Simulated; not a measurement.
# Formation energy of Br_F in YF₃

Br on an F site (Br_F) in YF₃ (Pnma), in a supercell of 64 atoms. The total energies were computed with r²SCAN, at geometries from PBEsol. Formation energies are given with chemical potentials of the pure elements. For F that is the F-rich limit. Other conditions shift all charge states alike, by an amount that depends on the compounds of Br too. Each straight piece belongs to one charge state, whose charge is the slope; dots mark the transition levels.

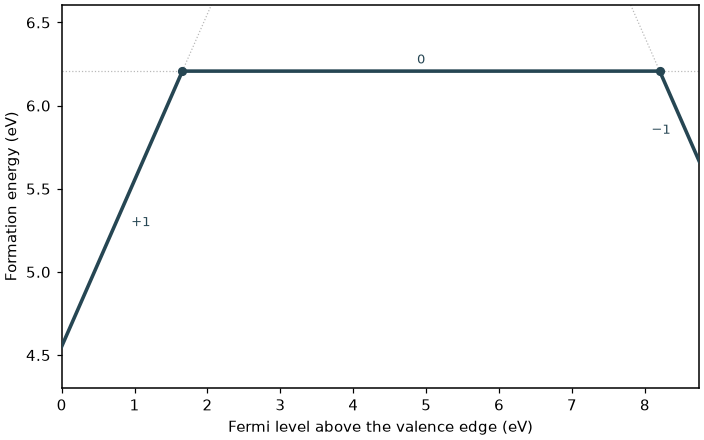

As the Fermi level rises through the gap, the lowest state goes +1 → 0 → −1. The transition levels are ε(+1/0) = 1.66 eV and ε(0/−1) = 8.20 eV, counted from the valence edge.

Charge states from +1 to −1 were run. The corrections for finite cell size reach 0.46 eV. The gap is 8.75 eV in r²SCAN, as a rule still less than the measured one. Br is taken from the pure element. If one of its compounds is more stable under these conditions, the defect costs more, by the same amount in every charge state.

Wall times in the study that this comes from, which may hold more runs than are used here, all on 4 threads of Arm Neoverse V2, shared host:

| run | level | formula | atoms | charge | k-mesh | cutoff | wall time |
| --- | --- | --- | --- | --- | --- | --- | --- |
| SCF | r2SCAN, spin-polarised | Y16BrF47 | 64 | -1 | 1×1×1 | 500 eV | 2.1 min |
| SCF | r2SCAN | Y16BrF47 | 64 | 0 | 1×1×1 | 500 eV | 27 s |
| SCF | r2SCAN, spin-polarised | Y16BrF47 | 64 | +1 | 1×1×1 | 500 eV | 96 s |
| SCF | r2SCAN | YF3 | 32 | 0 | 1×1×2 | 500 eV | 8.1 s |
| SCF and bands | r2SCAN | YF3 | 16 | 0 | 5×4×6 | 500 eV | 89 s |
| place-levels (post-processing) | r2SCAN | Y16BrF47 | 64 | 0 | – | – | 0.19 s |

Each time is that of one step. Some steps read the files of earlier runs, which need not all be listed here.
